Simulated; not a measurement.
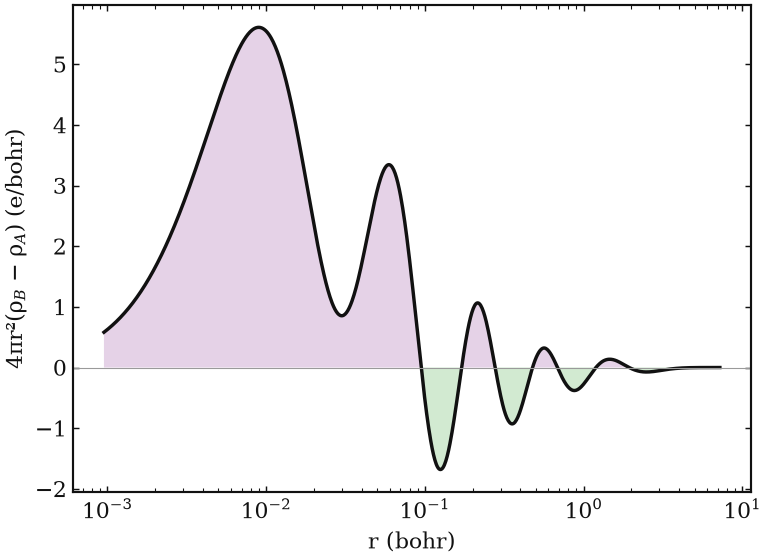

I²⁺ (Z = 53, 51 electrons) in [Kr] 4d10 5s2 5p3 (open shells shared over both j by 2j + 1) was computed with two values of the speed of light (atomic units): c = 137.036; c = 274.072. Computed with the in-house radial solver: Dirac Kohn-Sham, BLYP, spin-unpolarised, spherical densities, point nucleus.

The plot shows the radial density of run B less that of run A; on the logarithmic r axis, areas aren't charges.

Which run is A and which is B? Where does the charge move?

A is c = 274.072; B is c = 137.036. B holds 0.40 electrons more than A where the difference is positive (most at r = 0.0090 bohr) and 0.40 electrons fewer where it is negative (most at r = 0.13 bohr), with no net change.

Time and hardware: of two timed runs behind this, the shorter needed 0.14 s of wall time and the longer 0.16 s, on one thread (processor not recorded).
